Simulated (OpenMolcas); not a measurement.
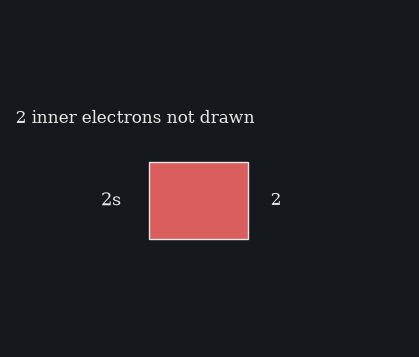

Fig. 1: The outer shells of the leading configuration of the lowest level: a box for each of the 2l + 1 orbitals, shaded by the share of the shell that is filled, with the electron count at the right.

## Multiconfigurational calculation, with input and output: Be

System: Be.
Method: state-averaged XMS-CASPT2, IPEA shift 0.3, imaginary shift 0.15 hartree, closed shells 1s correlated, active space 2 electrons in the shells 2s 2p 3s 3p, basis ANO-RCC-VDZ, DKH2 scalar Hamiltonian, spin-orbit coupling by RASSI with atomic mean-field integrals (OpenMolcas).

## Summary

```
                                 quantity                                                                 value
                                  outcome                                                             converged
                             lowest level                                                               2s² ¹S₀
                      first excited level                            2s 2p ³P°₀, 23,311 cm⁻¹ (measured: 21,978)
      energy of the lowest spin-free term                                                     −14.62130 hartree
    energy of the lowest spin-orbit level                                                     −14.62130 hartree
                CASPT2 correlation energy                                                       −0.0013 hartree
largest spread among components of a term                                                              0.0 cm⁻¹
                  lowest reference weight                                                                 1.000
                                 hardware  1 thread of Arm Neoverse V2, 24 GiB of memory available, shared host
                                wall time                                                                0.58 s
```

## Remarks

Limits: extra active shells serve correlation only, their own levels not computed; only configurations of the active space are included; spin-free states above about 54,000 cm⁻¹ are left out of the spin-orbit step.

## The input
```
&GATEWAY
Coord
1

Be 0.0 0.0 0.0
Basis=ANO-RCC-VDZ
Group=XYZ
NoMove
AngMom=0.0 0.0 0.0
AMFI
&SEWARD
&RASSCF
FileOrb=start.orb
Symmetry=1
Spin=3
nActEl=2 0 0
Inactive=1 0
Ras2=1 3
CIRoot=3 3 1
SDav=3
CIMx=300
Iter=120 100
PrWF=0.3
OrbListing=Nothing
MaxOrb=0
Atom
>>> COPY $Project.JobIph JOBPRE
&RASSCF
FileOrb=start.orb
Symmetry=1
Spin=1
nActEl=2 0 0
Inactive=1 0
Ras2=2 6
CIRoot=1 1 1
SDav=24
CIMx=300
Iter=120 100
PrWF=0.3
OrbListing=Nothing
MaxOrb=0
Atom
>>> COPY $Project.JobIph JOB001
&RASSCF
FileOrb=start.orb
Symmetry=2
Spin=3
nActEl=2 0 0
Inactive=1 0
Ras2=2 6
CIRoot=3 3 1
SDav=12
CIMx=300
Iter=120 100
PrWF=0.3
OrbListing=Nothing
MaxOrb=0
Atom
>>> COPY $Project.JobIph JOB002
&RASSI
NrOfJobIphs=2 1 3
1
1 2 3
IphNames
JOB001
JOB002
EJob
SpinOrbit
DIPRint=1.0
SOCoupling=1000.0
Subsets=2
MEES
Property=10
'ANGMOM' 1 'ANGMOM' 2 'ANGMOM' 3 'MLTPL  1' 1 'MLTPL  1' 2 'MLTPL  1' 3
'AMFI' 1 'AMFI' 2 'AMFI' 3 'MLTPL  2' 6
SOProperty=3
'ANGMOM' 1 'ANGMOM' 2 'ANGMOM' 3
>>> COPY JOB001 $Project.JobIph
&CASPT2
Multistate=1 1
Frozen=0 0
IPEA=0.3
Imaginary=0.15
MaxIter=60
WThr=0.0 0.3 0.05
PrWF=0.5
NoMix
>>> COPY JOB002 $Project.JobIph
&CASPT2
XMultistate=3 1 2 3
Frozen=0 0
IPEA=0.3
Imaginary=0.15
MaxIter=60
WThr=0.0 0.3 0.05
PrWF=0.5
NoMix
```

The file start.orb holds starting orbitals from an earlier step. A driver script formed the levels outside the program, from RASSI's spin-orbit matrix and the CASPT2 energies (for multi-state variants, the effective Hamiltonian), averaged over the components of each term or state. The log and the time are those of the CASPT2 step.

Command:
```bash
OMP_NUM_THREADS=1 MOLCAS_MEM=2252 MOLCAS_PROJECT=a pymolcas a.inp > a.log  # once for each step of the input, in one work folder
```

## Log (extracts)
```
--- CASPT2 ---
Orbital specifications:
      -----------------------

      Symmetry species                           1   2
                                                ag  au
      Frozen orbitals                            0   0
      Inactive orbitals                          1   0
      Active orbitals                            2   6
      Secondary orbitals                         0   0
      Deleted orbitals                           0   0
      Number of basis functions                  3   6
Type of calculation                        SS-CASPT2
      Fock operator                              state-specific
      IPEA shift                                 0.30
      Real shift                                 0.00
      Imaginary shift                            0.15
      The input orbitals will be transformed to quasi-canonical
Reference energy:         -14.6199825551
      E2 (Non-variational):      -0.0013198410
      Shift correction:          -0.0000004065
      E2 (Variational):          -0.0013202475
      Total energy:             -14.6213028026
      Residual norm:              0.0000000045
      Reference weight:           0.99985
      Contributions to the CASPT2 correlation energy
      Active & Virtual Only:          0.0000000000
      One Inactive Excited:          -0.0002965187
      Two Inactive Excited:          -0.0010233223
::    CASPT2 Root  1     Total energy:    -14.62130280
--- CASPT2 ---
Orbital specifications:
      -----------------------

      Symmetry species                           1   2
                                                ag  au
      Frozen orbitals                            0   0
      Inactive orbitals                          1   0
      Active orbitals                            2   6
      Secondary orbitals                         0   0
      Deleted orbitals                           0   0
      Number of basis functions                  3   6
Type of calculation                        XMS-CASPT2
      Fock operator                              state-average
      IPEA shift                                 0.30
      Real shift                                 0.00
      Imaginary shift                            0.15
      The input orbitals will be transformed to quasi-canonical
      The input states will be rotated to diagonalize the Fock operator
Reference energy:         -14.5135757678
      E2 (Non-variational):      -0.0015038351
      Shift correction:          -0.0000004838
      E2 (Variational):          -0.0015043190
      Total energy:             -14.5150800867
      Residual norm:              0.0000000131
      Reference weight:           0.99983
      Contributions to the CASPT2 correlation energy
      Active & Virtual Only:          0.0000000000
      One Inactive Excited:          -0.0003435434
      Two Inactive Excited:          -0.0011602917
Reference energy:         -14.5135757678
      E2 (Non-variational):      -0.0015039455
      Shift correction:          -0.0000004842
      E2 (Variational):          -0.0015044297
      Total energy:             -14.5150801974
      Residual norm:              0.0000000131
      Reference weight:           0.99983
      Contributions to the CASPT2 correlation energy
      Active & Virtual Only:          0.0000000000
      One Inactive Excited:          -0.0003437420
      Two Inactive Excited:          -0.0011602035
::    XMS-CASPT2 Root  1     Total energy:    -14.51508022
::    XMS-CASPT2 Root  2     Total energy:    -14.51508019
::    XMS-CASPT2 Root  3     Total energy:    -14.51508005
```

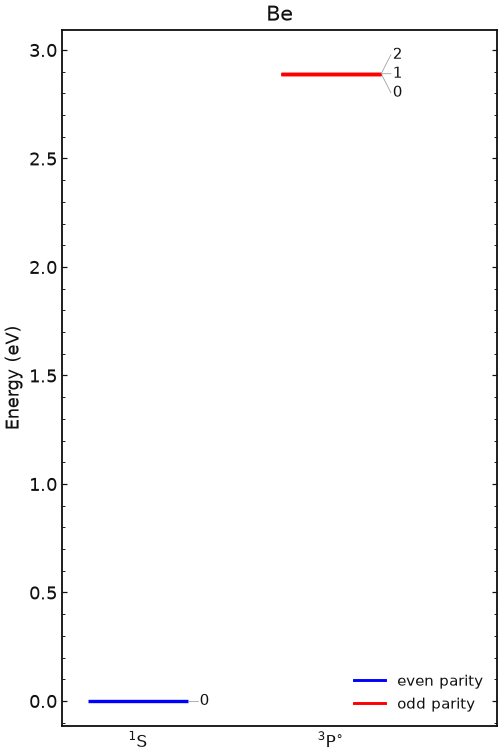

Fig. 2: Level diagram of the Be atom. The lowest level is 2s² ¹S₀. The first excited level, 2s 2p ³P°₀, lies at 2.89 eV. It is also the lowest level of opposite parity. The leading LS term holds 100 % of a level on average.

| Configuration | Level | E (eV) | LS purity (%) |
| --- | --- | --- | --- |
| 2s² | ¹S₀ | 0 | 100 |
| 2s 2p | ³P°₀ | 2.890 | 100 |
| 2s 2p | ³P°₁ | 2.890 | 100 |
| 2s 2p | ³P°₂ | 2.891 | 100 |
